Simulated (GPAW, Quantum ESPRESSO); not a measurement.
**Near-edge structure at the S K edge of KTiS2 (R-3m)**

What does one-electron theory with a core hole give for the S K edge of KTiS2 (R-3m)?

Main program and level: GPAW 26.7.0; X-ray absorption from dipole matrix elements to empty bands, plane-wave PAW LDA.

### Step 1. The starting structure

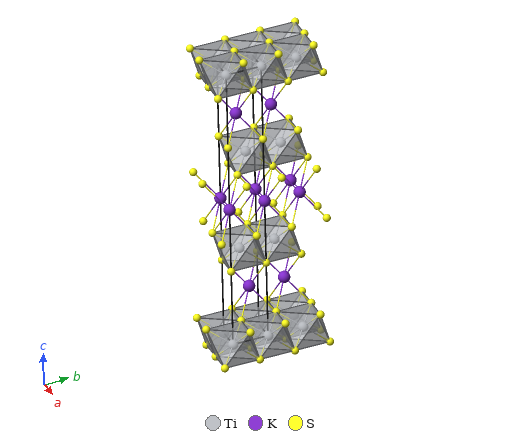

The cell as given, slightly off an axis (titanium light grey, potassium purple, sulfur yellow). 1×2×1 cells are drawn. This picture shows the conventional cell, with its axes. Some periodic images of atoms are drawn too.

As a file:

```cif
data_structure
_symmetry_space_group_name_H-M 'P 1'
_symmetry_Int_Tables_number 1
_cell_length_a 7.5971
_cell_length_b 7.5971
_cell_length_c 7.5971
_cell_angle_alpha 27.897
_cell_angle_beta 27.897
_cell_angle_gamma 27.897
_cell_volume 84.77
loop_
_atom_site_label
_atom_site_type_symbol
_atom_site_fract_x
_atom_site_fract_y
_atom_site_fract_z
_atom_site_occupancy
Ti1 Ti 0.00000 0.00000 0.00000 1
K2 K 0.50000 0.50000 0.50000 1
S3 S 0.27053 0.27053 0.27053 1
S4 S 0.72947 0.72947 0.72947 1
```

### Step 2. The field without a hole

The ground state comes first: it tells whether the system has a gap, which decides how the excited electron is treated.

File scf.py:

```python
import numpy as np
from ase import Atoms
from ase.parallel import parprint, paropen
from gpaw import GPAW, PW, FermiDirac, Mixer, MixerDif, setup_paths
from gpaw.test import gen
setup_paths.insert(0, '.')
gen('S', name='nch1s', xcname='LDA', corehole=(1, 0, 0), write_xml=True)
from gpaw.mpi import world
world.barrier()

atoms = Atoms('TiKS2',
    cell=[[1.83127795, 1.05728882, 7.29687015],
     [-1.83127795, 1.05728882, 7.29687015],
     [0, -2.11457764, 7.29687015]],
    scaled_positions=[[0, 0, 0],
     [0.5, 0.5, 0.5],
     [0.270526, 0.270526, 0.270526],
     [0.729474, 0.729474, 0.729474]],
    pbc=True)
atoms.calc = calc = GPAW(legacy_gpaw=True, mode=PW(500, force_complex_dtype=True), xc='LDA', setups={2: 'nch1s'},
    kpts={'size': (8, 8, 8), 'gamma': True}, occupations=FermiDirac(0.05),
    charge=0, mixer=Mixer(0.1, 5, 50), maxiter=150,
    convergence={'density': 0.0001, 'eigenstates': 1e-6}, txt='scf.txt')
energy = atoms.get_potential_energy() + calc.get_reference_energy()
ef = calc.get_fermi_level()
out = dict(energy=energy, fermi=ef, forces=atoms.get_forces().tolist())
parprint(f'all-electron energy {energy:.4f} eV, Fermi level {ef:.4f} eV')
ev = np.array([[calc.get_eigenvalues(k, s) for k in range(len(calc.get_ibz_k_points()))] for s in range(calc.get_number_of_spins())])
out['homo'], out['lumo'], out['counts'] = ev[ev < ef].max(), ev[ev > ef].min(), sorted(set((ev < ef).sum((0, 2)).tolist()))
out['filled'] = (ev[:, 0] < ef).sum(1).tolist()
import json
with paropen('out.json', 'w') as f:
    json.dump(out, f)
```

Launch:

```console
$ OMP_NUM_THREADS=1 mpirun -n 4 gpaw python scf.py
```

Numbers of over 12 decimals in the logs are rounded to 6 here.

The program printed:

```text
Input parameters:
  convergence: {density: 0.0001,
                eigenstates: 1e-06}
  kpts: {gamma: True,
         size: (8, 8, 8)}
  maxiter: 150
  mixer: {backend: pulay,
          beta: 0.1,
          method: separate,
          nmaxold: 5,
          weight: 50}
  mode: {ecut: 500.0,
         force_complex_dtype: True,
         name: pw}
  occupations: {fixmagmom: False,
                name: fermi-dirac,
                width: 0.05}
  setups: {2: nch1s}

Initialize ...

[... PAW data sets ...]

Reference energy: -61163.786932  # eV

Spin-paired calculation

[... convergence settings ...]
Symmetries present (total): 2
  [... symmetry matrices ...]

512 k-points: 8 x 8 x 8 Monkhorst-Pack grid + [1/16,1/16,1/16]
150 k-points in the irreducible part of the Brillouin zone
       k-points in crystal coordinates                weights
   0:     0.00000000    0.00000000    0.00000000          1/512
   1:     0.00000000    0.00000000    0.12500000          2/512
   2:     0.00000000    0.00000000    0.25000000          2/512
   3:     0.00000000    0.00000000    0.37500000          2/512
   4:     0.00000000    0.00000000    0.50000000          1/512
   5:     0.12500000   -0.12500000    0.00000000          2/512
   6:     0.12500000   -0.12500000    0.12500000          4/512
   7:     0.12500000   -0.12500000    0.25000000          4/512
   8:     0.12500000   -0.12500000    0.37500000          4/512
   9:     0.12500000   -0.12500000    0.50000000          2/512
          ...
 149:     0.50000000    0.50000000    0.50000000          1/512

Wave functions: Plane wave expansion
  Cutoff energy: 500.000 eV
  Number of coefficients (min, max): 2140, 2187
  Pulay-stress correction: 0.000000 eV/Ang^3 (de/decut=0.000000)
  Using FFTW library
  Wavefunction extrapolation:
    Improved wavefunction reuse through dual PAW basis

Occupation numbers: Fermi-Dirac:
  width: 0.0500  # eV

Eigensolver
   Davidson(niter=2)

Densities:
  Coarse grid: 40*40*40 grid
  Fine grid: 80*80*80 grid
  Total Charge: 0.000000

Density mixing:
  Method: separate
  Backend: pulay
  Linear mixing parameter: 0.1
  old densities: 5
  Width of damping distribution: 1.1
  Damping of long wavelength oscillations: 50

[... Hamiltonian set-up ...]
Number of atoms: 4
Number of atomic orbitals: 26
Number of bands in calculation: 24
Number of valence electrons: 33
Bands to converge: occupied

... initialized

Initializing position-dependent things.

Density initialized from atomic densities
Creating initial wave functions:
  24 bands from LCAO basis set

       S

       K

       S

       Ti

Atomic positions and initial magnetic moments

Positions:
   0 Ti     0.000000    0.000000    0.000000    ( 0.0000,  0.0000,  0.0000)
   1 K      0.000000    0.000000   10.945305    ( 0.0000,  0.0000,  0.0000)
   2 S      0.000000    0.000000    5.921979    ( 0.0000,  0.0000,  0.0000)
   3 S     -0.000000   -0.000000   15.968631    ( 0.0000,  0.0000,  0.0000)

Unit cell:
           periodic     x           y           z      points  spacing
  1. axis:    yes    1.831278    1.057289    7.296870    40     0.0785
  2. axis:    yes   -1.831278    1.057289    7.296870    40     0.0785
  3. axis:    yes    0.000000   -2.114578    7.296870    40     0.0785

  Lengths:   7.597088   7.597088   7.597088
  Angles:   27.897038  27.897038  27.897038

Effective grid spacing dv^(1/3) = 0.1098

iter:   1   -24.590664
iter:   2   -24.256219   -0.96  -1.22
iter:   3   -23.910951   -1.55  -1.32
iter:   4   -23.901830   -2.54  -1.53
iter:   5   -23.862748   -2.23  -1.54
iter:   6   -23.859075   -2.91  -1.79
iter:   7   -23.858712c  -3.68  -2.57
iter:   8   -23.858036c  -3.82  -2.66
iter:   9   -23.857816c  -4.77  -3.06
iter:  10   -23.857814c  -5.76  -3.45
iter:  11   -23.857816c  -5.56  -3.52
iter:  12   -23.857807c  -6.25c -3.93
iter:  13   -23.857806c  -7.55c -4.16c

Converged after 13 iterations.

Dipole moment: (-0.000000, -0.000000, -0.000000) |e|*Ang

Energy contributions relative to reference atoms: (reference = -61163.786932)

Kinetic:        +10.683115
Potential:      -11.727055
External:        +0.000000
XC:             -22.190886
Entropy (-ST):   -0.030860
Local:           -0.607550
SIC:             +0.000000
--------------------------
Free energy:    -23.873236
Extrapolated:   -23.857806

Showing only first 2 kpts
 Kpt  Band  Eigenvalues  Occupancy
  0    14      4.75979    2.00000
  0    15      4.75980    2.00000
  0    16      6.11396    1.31714
  0    17      6.11397    1.31710

  1    14      4.17055    2.00000
  1    15      4.38978    2.00000
  1    16      6.16646    0.80600
  1    17      6.44446    0.00518

Fermi level: 6.14681

No gap
No difference between direct/indirect transitions

Forces in eV/Ang:
  0 Ti    0.00000    0.00000    0.00000
  1 K     0.00000   -0.00000   -0.00000
  2 S     0.00000   -0.00000    0.18811
  3 S     0.00000    0.00000   -0.18811
Scalar-relativistic atomic LDA calculation for S (Sulfur, Z=16)
Core hole in 1s state (1s occupation: 2.0)
450 radial gridpoints.
|------------------------------------------------|
|------------------------------------------------|
[... the atom generator's iteration count ...]

Energy contributions:
-------------------------
Kinetic:     +398.923399
XC:           -24.210329
Potential:   -772.509196
-------------------------
Total:       -397.796126

state      eigenvalue         ekin         rmax
-----------------------------------------------
1s^2.0 :   -88.078630   121.519046        0.063
2s^2.0 :    -7.745453    18.438857        0.389
2p^6.0 :    -5.751715    17.606302        0.325
3s^2.0 :    -0.634959     2.788351        1.406
3p^4.0 :    -0.261139     1.948270        1.598
-----------------------------------------------
(units: Bohr and Hartree)

Generating PAW setup
Kinetic energy of the core from tauc = 386.637961
Cutoffs:
rc(s)=1.840
rc(p)=1.850
rc(d)=1.700
rc(vbar)=1.720
rc(comp)=1.430
rc(nct)=1.850

Kinetic energy of the core states: 385.553617
Charge: 0.0
Core electrons: 10.0
Valence electrons: 6.0
Pseudo-core charge: 0.059824
Shape function alpha=4.890
Pseudo-electron charge 6.430847
state    eigenvalue         norm
--------------------------------
3s(2) :    -0.634959     1.191395
*s    :     0.365041
3p(4) :    -0.261139     0.997058
*p    :     0.738861
*d    :     0.000000
--------------------------------

Diagonalizing with gridspacing h=0.050

state   all-electron     PAW
-------------------------------
3s:      -0.634959    -0.635587
3p:      -0.261139    -0.261554
*d:                    0.043150
*f:                    0.074695
-------------------------------
all-electron energy -61187.6447 eV, Fermi level 6.1468 eV
```

It took 84 s on 4 MPI ranks of Arm Neoverse V2, shared host; peak memory 0.32 GiB.

The mesh shows no gap, so the system is treated as a metal and the core electron is put at the Fermi level (neutral cell).

### Step 3. Reference energy of the supercell

The photon energy needs a difference of total energies, so the cell and mesh of the coming hole run are first run without a hole.

Changes to scf.py since step 2:

```diff
@@ -10,13 +10,21 @@
 
-atoms = Atoms('TiKS2',
-    cell=[[1.83127795, 1.05728882, 7.29687015],
-     [-1.83127795, 1.05728882, 7.29687015],
-     [0, -2.11457764, 7.29687015]],
+atoms = Atoms('Ti3K3S6',
+    cell=[[0, 6.34373291, 0],
+     [5.49383385, 3.17186645, 0],
+     [-1.83127795, -1.05728882, -7.29687015]],
     scaled_positions=[[0, 0, 0],
-     [0.5, 0.5, 0.5],
-     [0.270526, 0.270526, 0.270526],
-     [0.729474, 0.729474, 0.729474]],
+     [0.33333333, 0.33333333, 0],
+     [0.66666667, 0.66666667, 0],
+     [0, 0.5, 0.5],
+     [0.33333333, 0.83333333, 0.5],
+     [0.66666667, 0.16666667, 0.5],
+     [0, 0.729474, 0.188422],
+     [0.33333333, 0.06280733, 0.188422],
+     [0.66666667, 0.39614067, 0.188422],
+     [0, 0.270526, 0.811578],
+     [0.33333333, 0.60385933, 0.811578],
+     [0.66666667, 0.93719267, 0.811578]],
     pbc=True)
-atoms.calc = calc = GPAW(legacy_gpaw=True, mode=PW(500, force_complex_dtype=True), xc='LDA', setups={2: 'nch1s'},
-    kpts={'size': (8, 8, 8), 'gamma': True}, occupations=FermiDirac(0.05),
+atoms.calc = calc = GPAW(legacy_gpaw=True, mode=PW(500, force_complex_dtype=True), xc='LDA', setups={6: 'nch1s'},
+    kpts={'size': (3, 3, 3), 'gamma': True}, occupations=FermiDirac(0.1),
     charge=0, mixer=Mixer(0.1, 5, 50), maxiter=150,
```

The program printed:

```text
Input parameters:
  convergence: {density: 0.0001,
                eigenstates: 1e-06}
  kpts: {gamma: True,
         size: (3, 3, 3)}
  maxiter: 150
  mixer: {backend: pulay,
          beta: 0.1,
          method: separate,
          nmaxold: 5,
          weight: 50}
  mode: {ecut: 500.0,
         force_complex_dtype: True,
         name: pw}
  occupations: {fixmagmom: False,
                name: fermi-dirac,
[...]
3s(2) :    -0.634959     1.191395
*s    :     0.365041
3p(4) :    -0.261139     0.997058
*p    :     0.738861
*d    :     0.000000
--------------------------------

Diagonalizing with gridspacing h=0.050

state   all-electron     PAW
-------------------------------
3s:      -0.634959    -0.635587
3p:      -0.261139    -0.261554
*d:                    0.043150
*f:                    0.074695
-------------------------------
all-electron energy -183563.0036 eV, Fermi level 6.1555 eV
[key lines of the parts left out:]
Converged after 15 iterations.
Dipole moment: (0.000000, 0.000000, 0.000000) |e|*Ang
Free energy:    -71.768801
Fermi level: 6.15547
```

Run time: 42 s. Hardware: 4 MPI ranks; peak memory 0.33 GiB; 2.8 min of CPU time.

Reference energy: -183563.004 eV with the cores included.

[end of part 1 of 2]

[Banner, clock and machine lines of the logs are left out without a mark of their own.]

[Logs are printed without paths, hosts, clocks, repeated set-up lines and the standing remarks that a program may print on its own settings, such as how far it seeks lower states.]

[Hosts, paths, dates, database ids (printed as entryN), source tags and the programs' standing remarks are cut or masked in the printed files.]

[Lists of maxima count a maximum above −3 eV only where it reaches 4 % of the highest in the window and stands out from its surroundings by 2 % of it (1.5 % where it reaches 55 %); shoulders and weaker maxima are passed over, and of the rest the first, up to two pre-edge ones and the few strongest are named.]

[This study's Quantum ESPRESSO runs used version 7.5.]
